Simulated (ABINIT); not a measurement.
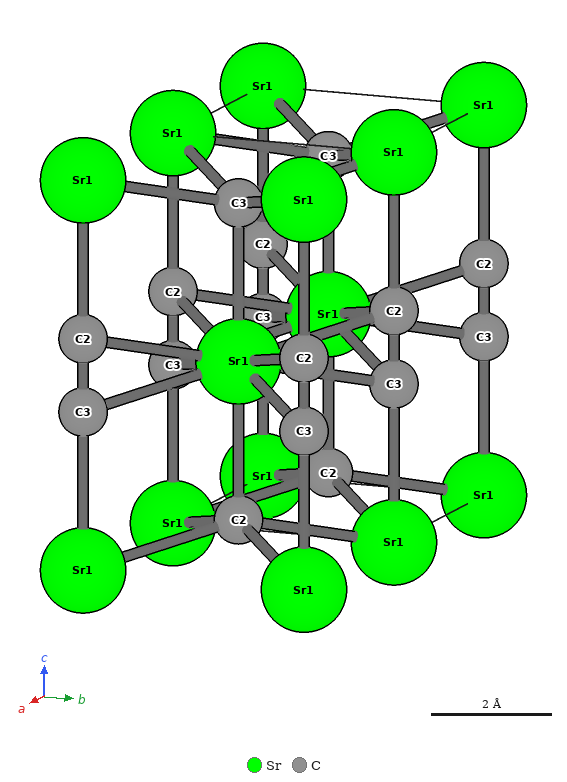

Figure 1. The structure as given in the input (ball-and-stick view of the cell 2 times as large as that of the calculation, set on its symmetry axes, repeated 2 × 1 × 1, seen slightly off an axis; atoms are numbered from 1 in the order of the input). An atom can appear more than once, as a periodic image. Near neighbours in the periodic cell (some may lie outside the picture): Sr has 10 C at 2.72 to 2.89 Å; C has 1 C at 1.25 Å and 5 Sr at 2.72 to 2.89 Å.

## Run report: SrC2, elastic calculation (part 1 of 4)

SrC2 (I4/mmm, 3 atoms in the cell), computed with Kohn-Sham DFT of a periodic cell, LDA, PseudoDojo NC SR LDA v0.4.1 standard, no spin polarisation (ABINIT 10.8.3).

The structure derives from an entry of the Crystallography Open Database.

Input:
```
ndtset 3

pp_dirpath "./"
pseudos "Sr.upf, C.upf"

acell 8.2675677433 8.2675677433 8.2675677433
rprim
    -0.4563041964     0.4563041964     0.7639194727
     0.4563041964    -0.4563041964     0.7639194727
     0.4563041964     0.4563041964    -0.7639194727
ntypat 2
znucl 38 6
natom 3
typat 1 2 2
chkprim 0
chksymtnons 0
tolsym 1.0e-6
xred
            0.0            0.0            0.0
   0.5937996100   0.5937996100            0.0
   0.4062003900   0.4062003900            0.0

ecut 41.0
ecutsm 0.5

ngkpt 6 6 6
nshiftk 1
shiftk 0.0 0.0 0.0

ixc 7

nband 9
occopt 1

nstep 80
diemac 6.0

prteig 0
prtebands 0
prtwf 0
prtden 0
prtpot 0

kptopt1 1
tolvrs1 1.0e-15
prtwf1 1

iscf2 -3
rfelfd2 2
rfdir2 1 1 1
getwfk2 1
kptopt2 2
nqpt2 1
qpt2 0.0 0.0 0.0
tolwfr2 1.0e-18
prtwf2 1

rfelfd3 3
rfphon3 1
rfstrs3 3
rfatpol3 1 3
rfdir3 1 1 1
getwfk3 1
getddk3 2
kptopt3 2
nqpt3 1
qpt3 0.0 0.0 0.0
tolvrs3 1.0e-8
```

File mrgddb.in:
```
merged_DDB
SrC2
2
runo_DS1_DDB
runo_DS3_DDB
```

File anaddb.abi:
```
ddb_filepath "merged_DDB"
output_file "anaddb.abo"
outdata_prefix "ana"
asr 1
chneut 1
dipdip 1
dieflag 3
enunit 0
elaflag 5
instrflag 1
piezoflag 3
eivec 1
nph1l 1
qph1l 0.0 0.0 0.0 1.0
nph2l 3
qph2l
  1.0 0.0 0.0 0.0
  0.0 1.0 0.0 0.0
  0.0 0.0 1.0 0.0
```

Hardware: 4 threads of Intel Xeon (Granite Rapids), 192 GiB of memory available, shared host.

Run as:
```bash
mpirun --bind-to none -np 4 abinit run.abi > log 2>&1
mrgddb < mrgddb.in > mrgddb.log 2>&1
anaddb anaddb.abi > anaddb.log 2>&1
```

The program's output:
```
.Version 10.8.3 of ABINIT
 DATASET    1 : space group I4/m m m (#139); Bravais tI (body-center tetrag.)
================================================================================
 Values of the parameters that define the memory need for DATASET  1.
     intxc =       0    ionmov =       0      iscf =       7    lmnmax =       6
     lnmax =       6     mgfft =      48  mpssoang =       3    mqgrid =    3001
     natom =       3  nloc_mem =       1    nspden =       1   nspinor =       1
    nsppol =       1      nsym =      16    n1xccc =    2501    ntypat =       2
    occopt =       1   xclevel =       1
       mpw =        4526          nfft =      110592          nkpt =          30
================================================================================
================================================================================

 DATASET    2 : space group I4/m m m (#139); Bravais tI (body-center tetrag.)
================================================================================
 Values of the parameters that define the memory need for DATASET  2 (RF).
     intxc =       0      iscf =      -3    lmnmax =       6     lnmax =       6
     mgfft =      48  mpssoang =       3    mqgrid =    3001     natom =       3
  nloc_mem =       1    nspden =       1   nspinor =       1    nsppol =       1
      nsym =      16    n1xccc =    2501    ntypat =       2    occopt =       1
   xclevel =       1
      nfft =      110592          nkpt =         112
================================================================================
================================================================================

 DATASET    3 : space group I4/m m m (#139); Bravais tI (body-center tetrag.)
================================================================================
 Values of the parameters that define the memory need for DATASET  3 (RF).
     intxc =       0      iscf =       7    lmnmax =       6     lnmax =       6
     mgfft =      48  mpssoang =       3    mqgrid =    3001     natom =       3
  nloc_mem =       1    nspden =       1   nspinor =       1    nsppol =       1
      nsym =      16    n1xccc =    2501    ntypat =       2    occopt =       1
   xclevel =       1
      nfft =      110592          nkpt =         112
================================================================================
================================================================================

--------------------------------------------------------------------------------
------------- Echo of variables that govern the present computation ------------
--------------------------------------------------------------------------------
 -outvars: echo values of preprocessed input variables --------
            acell      8.2675677433E+00  8.2675677433E+00  8.2675677433E+00 Bohr
              amu      8.76200000E+01  1.20110000E+01
          chkprim           0
      chksymtnons           0
           diemac      6.00000000E+00
             ecut      4.10000000E+01 Hartree
           ecutsm      5.00000000E-01 Hartree
           getddk1          0
           getddk2          0
           getddk3          2
           getwfk1          0
           getwfk2          1
           getwfk3          1
             iscf1          7
             iscf2         -3
             iscf3          7
                       outvar_i_n : Printing only first  50 k-points.
              ixc           7
           jdtset        1    2    3
                       outvar_i_n : Printing only first  50 k-points.
           kptopt1          1
           kptopt2          2
           kptopt3          2
         kptrlatt        6    0    0      0    6    0      0    0    6
          kptrlen      4.52703103E+01
            natom           3
            nband1          9
            nband2          9
            nband3          9
           ndtset           3
            ngfft          48      48      48
             nkpt1         30
             nkpt2        112
             nkpt3        112
             nqpt1          0
             nqpt2          1
             nqpt3          1
            nstep          80
             nsym          16
           ntypat           2
        optdriver1          0
        optdriver2          1
        optdriver3          1
           prtden           0
        prtebands           0
           prteig           0
            prtwf1          1
            prtwf2          1
            prtwf3          0
           rfelfd1          0
           rfelfd2          2
           rfelfd3          3
           rfphon1          0
           rfphon2          0
           rfphon3          1
           rfstrs1          0
           rfstrs2          0
           rfstrs3          3
            rprim     -4.5630419640E-01  4.5630419640E-01  7.6391947270E-01
                       4.5630419640E-01 -4.5630419640E-01  7.6391947270E-01
                       4.5630419640E-01  4.5630419640E-01 -7.6391947270E-01
          spgroup         139
           tolsym      1.00000000E-06
           tolvrs1     1.00000000E-15
           tolvrs2     0.00000000E+00
           tolvrs3     1.00000000E-08
           tolwfr1     0.00000000E+00
           tolwfr2     1.00000000E-18
           tolwfr3     0.00000000E+00
            typat      1  2  2
                       outvars : Printing only first  50 k-points.
           xangst      0.0000000000E+00  0.0000000000E+00  0.0000000000E+00
                       3.5508696956E-17  2.5967587633E-18  3.9691396471E+00
                      -1.6786786497E-17  4.2853578582E-17  2.7151686284E+00
            xcart      0.0000000000E+00  0.0000000000E+00  0.0000000000E+00
                       6.7101712334E-17  4.9071628777E-18  7.5005868886E+00
                      -3.1722429014E-17  8.0981527035E-17  5.1309250934E+00
             xred      0.0000000000E+00  0.0000000000E+00  0.0000000000E+00
                       5.9379961000E-01  5.9379961000E-01  9.5438544325E-18
                       4.0620039000E-01  4.0620039000E-01  6.5286627463E-18
            znucl       38.00000    6.00000

================================================================================

 chkinp: Checking input parameters for consistency, jdtset=   1.

 chkinp: Checking input parameters for consistency, jdtset=   2.

 chkinp: Checking input parameters for consistency, jdtset=   3.

================================================================================
== DATASET  1 ==================================================================

--- !DatasetInfo
iteration_state: {dtset: 1, }
dimensions: {natom: 3, nkpt: 30, mband: 9, nsppol: 1, nspinor: 1, nspden: 1, mpw: 4526, }
cutoff_energies: {ecut:  41.0, pawecutdg:  -1.0, }
electrons: {nelect:   1.80000000E+01, charge:   0.00000000E+00, occopt:   1.00000000E+00, tsmear:   1.00000000E-02, }
meta: {optdriver: 0, ionmov: 0, optcell: 0, iscf: 7, paral_kgb: 0, }
...

 Exchange-correlation functional for the present dataset will be:
  LDA: Perdew-Wang 92 LSD fit to Ceperley-Alder data - ixc=7
  J.P.Perdew and Y.Wang, PRB 45, 13244 (1992)

 Real(R)+Recip(G) space primitive vectors, cartesian coordinates (Bohr,Bohr^-1):
 R(1)= -3.7725259  3.7725259  6.3157560  G(1)=  0.0000000  0.1325372  0.0791671
 R(2)=  3.7725259 -3.7725259  6.3157560  G(2)=  0.1325372  0.0000000  0.0791671
 R(3)=  3.7725259  3.7725259 -6.3157560  G(3)=  0.1325372  0.1325372  0.0000000
 Unit cell volume ucvol=  3.5954213E+02 bohr^3
 Angles (23,13,12)=  1.25702240E+02  1.25702240E+02  8.03780818E+01 degrees

 getcut: wavevector=  0.0000  0.0000  0.0000  ngfft=  48  48  48
         ecut(hartree)=     41.000   => boxcut(ratio)=   2.01422

--- Pseudopotential description ------------------------------------------------
- pspini: atom type   1  psp file is ./Sr.upf
  38.00000  10.00000  180309                  znucl, zion, pspdat
12 -1012 2 -1 1812                            pspcod,pspxc,lmax,lloc,mmax
     nproj     2     2     2

- pspini: atom type   2  psp file is ./C.upf
   6.00000   4.00000  180309                  znucl, zion, pspdat
12 -1012 1 -1 1234                            pspcod,pspxc,lmax,lloc,mmax
     nproj     2     2     0

   3.76609279E+02                                ecore*ucvol(ha*bohr**3)
--------------------------------------------------------------------------------

================================================================================

--- !BeginCycle
iteration_state: {dtset: 1, }
solver: {iscf: 7, nstep: 80, nline: 4, wfoptalg: 0, }
tolerances: {tolvrs: 1.00E-15, }
...

     iter   Etot(hartree)      deltaE(h)  residm     vres2
 ETOT  1  -46.161318502794    -4.616E+01 8.505E-02 1.280E+03
 ETOT  2  -46.271627465366    -1.103E-01 1.666E-03 4.354E+02
 ETOT  3  -46.321198934767    -4.957E-02 1.103E-03 4.479E+00
 ETOT  4  -46.321690768705    -4.918E-04 1.892E-05 3.892E-02
 ETOT  5  -46.321695325042    -4.556E-06 8.196E-07 3.467E-04
 ETOT  6  -46.321695407975    -8.293E-08 3.066E-08 3.402E-05
 ETOT  7  -46.321695414070    -6.095E-09 2.181E-09 7.661E-07
 ETOT  8  -46.321695414301    -2.304E-10 2.358E-10 1.035E-07
 ETOT  9  -46.321695414321    -2.041E-11 1.540E-11 4.727E-09
 ETOT 10  -46.321695414323    -1.727E-12 1.925E-12 1.266E-10
 ETOT 11  -46.321695414324    -1.329E-12 1.365E-13 2.850E-12
 ETOT 12  -46.321695414323     1.108E-12 1.585E-14 6.925E-14
 ETOT 13  -46.321695414322     9.166E-13 1.082E-15 2.631E-14
 ETOT 14  -46.321695414324    -1.542E-12 1.212E-16 5.719E-16

 At SCF step   14       vres2   =  5.72E-16 < tolvrs=  1.00E-15 =>converged.

 Cartesian components of stress tensor (hartree/bohr^3)
  sigma(1 1)= -9.74478172E-08  sigma(3 2)=  0.00000000E+00
  sigma(2 2)= -9.74478172E-08  sigma(3 1)=  0.00000000E+00
  sigma(3 3)=  7.85100597E-08  sigma(2 1)=  0.00000000E+00

--- !ResultsGS
iteration_state: {dtset: 1, }
comment   : Summary of ground state results
lattice_vectors:
- [ -3.7725259,   3.7725259,   6.3157560, ]
- [  3.7725259,  -3.7725259,   6.3157560, ]
- [  3.7725259,   3.7725259,  -6.3157560, ]
lattice_lengths: [   8.26757,    8.26757,    8.26757, ]
lattice_angles: [125.702, 125.702,  80.378, ] # degrees, (23, 13, 12)
lattice_volume:   3.5954213E+02
convergence: {deltae: -1.542E-12, res2:  5.719E-16, residm:  1.212E-16, diffor: null, }
etotal    :  -4.63216954E+01
entropy   :   0.00000000E+00
fermie    :   1.31725001E-01
cartesian_stress_tensor: # hartree/bohr^3
- [ -9.74478172E-08,   0.00000000E+00,   0.00000000E+00, ]
- [  0.00000000E+00,  -9.74478172E-08,   0.00000000E+00, ]
- [  0.00000000E+00,   0.00000000E+00,   7.85100597E-08, ]
pressure_GPa:   1.1414E-03
xred      :
- [  0.0000E+00,   0.0000E+00,   0.0000E+00, Sr]
- [  5.9380E-01,   5.9380E-01,   9.5439E-18,  C]
- [  4.0620E-01,   4.0620E-01,   6.5287E-18,  C]
cartesian_forces: # hartree/bohr
- [ -0.00000000E+00,  -0.00000000E+00,  -0.00000000E+00, ]
- [ -6.18395270E-22,   2.28637677E-22,  -3.72046255E-06, ]
- [  6.18395270E-22,  -2.28637677E-22,   3.72046255E-06, ]
force_length_stats: {min:   0.00000000E+00, max:   3.72046255E-06, mean:   2.48030837E-06, }
...

 Integrated electronic density in atomic spheres:
 ------------------------------------------------
 Atom  Sphere_radius  Integrated_density
    1        2.00000          6.72843813
    2        2.00000          4.21825701
    3        2.00000          4.21825701
================================================================================

 ----iterations are completed or convergence reached----

 Mean square residual over all n,k,spin=   55.532E-20; max=  12.117E-17
 reduced coordinates (array xred) for    3 atoms
       0.000000000000      0.000000000000      0.000000000000
       0.593799610000      0.593799610000      0.000000000000
       0.406200390000      0.406200390000      0.000000000000
 rms dE/dt=  1.9186E-05; max dE/dt=  2.3498E-05; dE/dt below (all hartree)
    1       0.000000000000      0.000000000000      0.000000000000
    2       0.000023497534      0.000023497534     -0.000023497534
    3      -0.000023497534     -0.000023497534      0.000023497534

 cartesian coordinates (angstrom) at end:
    1      0.00000000000000     0.00000000000000     0.00000000000000
    2      0.00000000000000     0.00000000000000     3.96913964714705
    3     -0.00000000000000     0.00000000000000     2.71516862841253

 cartesian forces (hartree/bohr) at end:
    1     -0.00000000000000    -0.00000000000000    -0.00000000000000
    2     -0.00000000000000     0.00000000000000    -0.00000372046255
    3      0.00000000000000    -0.00000000000000     0.00000372046255
 frms,max,avg= 1.7538429E-06 3.7204626E-06   0.000E+00  0.000E+00  0.000E+00 h/b

 cartesian forces (eV/Angstrom) at end:
    1     -0.00000000000000    -0.00000000000000    -0.00000000000000
    2     -0.00000000000000     0.00000000000000    -0.00019131387658
    3      0.00000000000000    -0.00000000000000     0.00019131387658
 frms,max,avg= 9.0186226E-05 1.9131388E-04   0.000E+00  0.000E+00  0.000E+00 e/A
 length scales=  8.267567743300  8.267567743300  8.267567743300 bohr
              =  4.375008436383  4.375008436383  4.375008436383 angstroms
 Fermi (or HOMO) energy (hartree) =   0.13173   Average Vxc (hartree)=  -0.36237
 Eigenvalues (hartree) for nkpt=  30  k points:
 kpt#   1, nband=  9, wtk=  0.00463, kpt=  0.0000  0.0000  0.0000 (reduced coord)
  -1.07424   -0.41351   -0.41351   -0.40975   -0.32521    0.04477    0.05160    0.09876
   0.09876
 prteigrs : prtvol=0 or 1, do not print more k-points.

--- !EnergyTerms
iteration_state     : {dtset: 1, }
comment             : Components of total free energy in Hartree
kinetic             :  1.72192584386654E+01
hartree             :  7.57314131119022E+00
xc                  : -1.25262525141387E+01
Ewald energy        : -3.32663945193953E+01
psp_core            :  1.04746912879692E+00
local_psp           : -3.11139408290731E+01
non_local_psp       :  4.74502356963085E+00
total_energy        : -4.63216954143237E+01
total_energy_eV     : -1.26047754548785E+03
band_energy         : -4.77329018787202E+00
...

 Cartesian components of stress tensor (hartree/bohr^3)
  sigma(1 1)= -9.74478172E-08  sigma(3 2)=  0.00000000E+00
  sigma(2 2)= -9.74478172E-08  sigma(3 1)=  0.00000000E+00
  sigma(3 3)=  7.85100597E-08  sigma(2 1)=  0.00000000E+00

-Cartesian components of stress tensor (GPa)         [Pressure=  1.1414E-03 GPa]
- sigma(1 1)= -2.86701376E-03  sigma(3 2)=  0.00000000E+00
- sigma(2 2)= -2.86701376E-03  sigma(3 1)=  0.00000000E+00
- sigma(3 3)=  2.30984570E-03  sigma(2 1)=  0.00000000E+00

================================================================================
== DATASET  2 ==================================================================

--- !DatasetInfo
iteration_state: {dtset: 2, }
dimensions: {natom: 3, nkpt: 112, mband: 9, nsppol: 1, nspinor: 1, nspden: 1, mpw: 4528, }
cutoff_energies: {ecut:  41.0, pawecutdg:  -1.0, }
electrons: {nelect:   1.80000000E+01, charge:   0.00000000E+00, occopt:   1.00000000E+00, tsmear:   1.00000000E-02, }
meta: {optdriver: 1, rfelfd: 2, }
...

 mkfilename : getwfk/=0, take file _WFK from output of DATASET   1.

 Exchange-correlation functional for the present dataset will be:
  LDA: Perdew-Wang 92 LSD fit to Ceperley-Alder data - ixc=7
  J.P.Perdew and Y.Wang, PRB 45, 13244 (1992)
```
